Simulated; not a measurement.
F$_{2}$: geometry relaxation

F$_{2}$, computed with RKS PBE0-D4/def2-TZVP.

Figures and captions count atoms from 1; the log counts them from 0 in places.

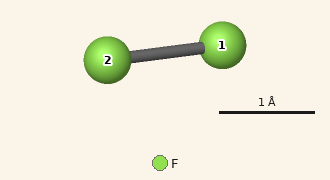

Fig. 1: The starting structure (ball-and-stick view, seen at a tilt; atoms are numbered from 1 in the order of the input).

**Input**
```yaml
crystal:
  periodic: [false, false, false]
  atoms:
    - {symbol: F, position_ang: [-0.144193, 0.111832, 1.169227]}
    - {symbol: F, position_ang: [0.216583, -0.046064, 2.487816]}
basis:
  gaussian: {orbitals: def2-TZVP}
hamiltonian: {xc: pbe0, dispersion: d4}
relax: {f_tol: 0.005, max_steps: 200}
```

Hardware: 2 threads of Intel Xeon @ 2.90GHz, 54 GiB of memory available, shared host.

Command:
```bash
dft run in.yaml --threads 2 --pin off --events-out ev --progress --plain --max-ram 5222MiB
```

**Output**
```
Functional definition: PBE0
  name "PBE0"
  cite "Adamo & Barone, J. Chem. Phys. 110, 6158 (1999) doi:10.1063/1.478522"
  cite "Perdew, Burke & Ernzerhof, Phys. Rev. Lett. 77, 3865 (1996) doi:10.1103/PhysRevLett.77.3865"
  parent pbe
  parameter a = 0.25
  parameter kappa = 0.804
  parameter beta = 0.06672455060314922
  exchange = (1 - a)*pbe_x(kappa = kappa, mu = beta*pi^2/3) + a*exact_x
  correlation = pbe_c(beta = beta)
312 factors; their error is unknown
mean field evaluation 1: about -5425.8869 eV, gradient 1.6e1 eV
mean field evaluation 2: about -5426.0945 eV, gradient 7.3e0 eV
mean field evaluation 4: about -5426.1515 eV, gradient 1.3e-1 eV
mean field evaluation 8: about -5426.1824 eV, gradient 1.9e-2 eV
mean field -5426.18238173 eV, -199.4085245301 hartree, gradient 1.1e-5 eV, S^2 0.000000; 0 other end points of the search recorded, 0 dependent functions left out
the calculation of the forces begins
reference -5426.18238904 eV, -199.4085247986 hartree; 9, 9 occupied and 53, 53 virtual orbitals, 312 factors
relax step   1: F+E_penalty+E_count = -5426.18654714 eV  Δ(F+E_penalty+E_count) = +0.000e0 eV  max|allowed force component| = 1.998e-2 eV/Å  Δτ_max = 0.0000 Å  (24 SCF iters, accepted)
these checks for a lower state are left out or cut short: starts, cluster_reference, orbital_swaps, neighbouring_geometries, increment
312 factors; their error is unknown
mean field evaluation 16: about -5426.1515 eV, gradient 2.4e-1 eV
mean field -5426.18238619 eV, -199.4085246941 hartree, gradient 2.0e-5 eV, S^2 0.000000; 0 other end points of the search recorded, 0 dependent functions left out
the calculation of the forces begins
reference -5426.18239350 eV, -199.4085249625 hartree; 9, 9 occupied and 53, 53 virtual orbitals, 312 factors
relax step   2: F+E_penalty+E_count = -5426.18655161 eV  Δ(F+E_penalty+E_count) = -4.476e-6 eV  max|allowed force component| = 7.218e-3 eV/Å  Δτ_max = 0.0002 Å  (28 SCF iters, accepted)
these checks for a lower state are left out or cut short: starts, cluster_reference, orbital_swaps, neighbouring_geometries, increment
312 factors; their error is unknown
mean field -5426.18238686 eV, -199.4085247185 hartree, gradient 2.0e-5 eV, S^2 0.000000; 0 other end points of the search recorded, 0 dependent functions left out
the calculation of the forces begins
reference -5426.18239416 eV, -199.4085249869 hartree; 9, 9 occupied and 53, 53 virtual orbitals, 312 factors
relax step   3: F+E_penalty+E_count = -5426.18655228 eV  Δ(F+E_penalty+E_count) = -6.715e-7 eV  max|allowed force component| = 5.910e-6 eV/Å  Δτ_max = 0.0001 Å  (28 SCF iters, accepted)
312 factors; their error is unknown
mean field evaluation 32: about -5426.1515 eV, gradient 2.4e-1 eV
```

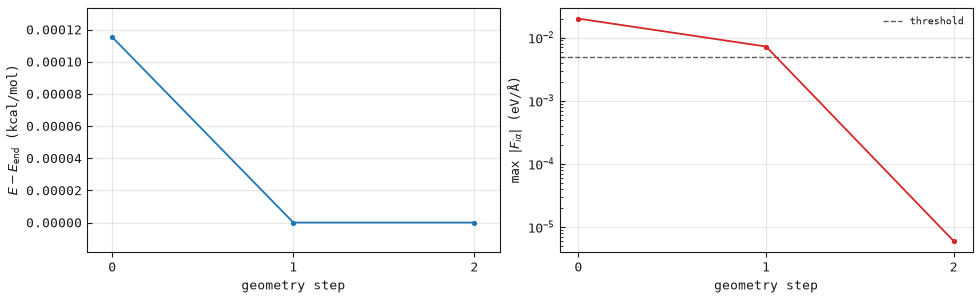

Fig. 2: Progress of the relaxation, step by step (the first geometry is step 0 here and step 1 in the log). The atoms keep their places after the best rigid fit (all moves are under 0.005 Å). After 2 geometry steps the energy has fallen by next to nothing (0.0 kcal/mol). The largest force component goes from 0.02 to under 0.0001 eV/Å.

```
mean field -5426.18238686 eV, -199.4085247185 hartree, gradient 2.0e-5 eV, S^2 0.000000; 1 other end points of the search recorded, 0 dependent functions left out
the calculation of the forces begins
reference -5426.18239416 eV, -199.4085249869 hartree; 9, 9 occupied and 53, 53 virtual orbitals, 312 factors
Total energy: -5426.18655959 eV, -199.4086780635 hartree
Atom 0 at    -0.144128     0.111804     1.169464 Å, force    -0.000002     0.000001    -0.000006 eV/Å
Atom 1 at     0.216518    -0.046036     2.487579 Å, force     0.000002    -0.000001     0.000006 eV/Å
Dipole moment:    -0.000000     0.000000    -0.000000 e Å
```

**Trajectory as extended XYZ (Å, eV, eV/Å), 3 frames, from step=1 to step=3**
```
2
Properties=species:S:1:pos:R:3:forces:R:3 step=1 energy=-5426.18655
F    -0.1442    0.1118    1.1692    0.0055  -0.0024   0.0200
F     0.2166   -0.0461    2.4878   -0.0055   0.0024  -0.0200
2
Properties=species:S:1:pos:R:3:forces:R:3 step=2 energy=-5426.18655
F    -0.1442    0.1118    1.1694    0.0020  -0.0009   0.0072
F     0.2165   -0.0460    2.4877   -0.0020   0.0009  -0.0072
2
Properties=species:S:1:pos:R:3:forces:R:3 step=3 energy=-5426.18655
F    -0.1441    0.1118    1.1695    0.0000   0.0000   0.0000
F     0.2165   -0.0460    2.4876    0.0000   0.0000   0.0000
```

**Results in brief**

```json
{"quantity": "outcome", "value": "converged"}
{"quantity": "total energy", "value": "−5426.1866 eV"}
{"quantity": "mean-field energy", "value": "−5426.1824 eV"}
{"quantity": "dispersion energy", "value": "−0.0042 eV"}
{"quantity": "SCF solution under orbital rotations", "value": "stable"}
{"quantity": "largest force (length of the vector) at the end", "value": "under 0.001 eV/Å"}
{"quantity": "dipole moment", "value": "0.00 D"}
{"quantity": "wall time", "value": "1.1 s (CPU time 1.9 s)"}
{"quantity": "peak memory", "value": "0.33 GiB"}
```
